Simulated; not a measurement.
# Mg₃Sb₂: zone-centre modes as displacements

Mg₃Sb₂ (space group P3̄m1, No. 164); a = 4.597 Å and c = 7.272 Å. The arrows show how the atoms move in three of the vibrations at the zone centre; half a period later all arrows turn round. Modes computed with PBE, with spin–orbit coupling by linear response, at the computed lattice constants.

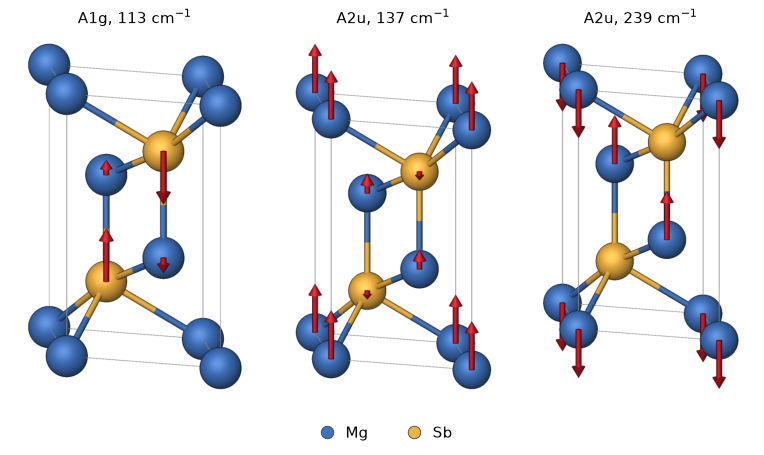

- The A1g mode at 113 cm⁻¹: Sb has 98 % of the kinetic energy.
- The A2u mode at 137 cm⁻¹: Mg has 80 % of the kinetic energy.
- The A2u mode at 239 cm⁻¹: Mg has 97 % of the kinetic energy.

The run (DFPT phonons, PBE, spin-orbit, Mg3Sb2, 5 atoms, k-mesh 9×9×6, cutoff 420 eV) took 11 min on 4 threads of Arm Neoverse V1, shared host.
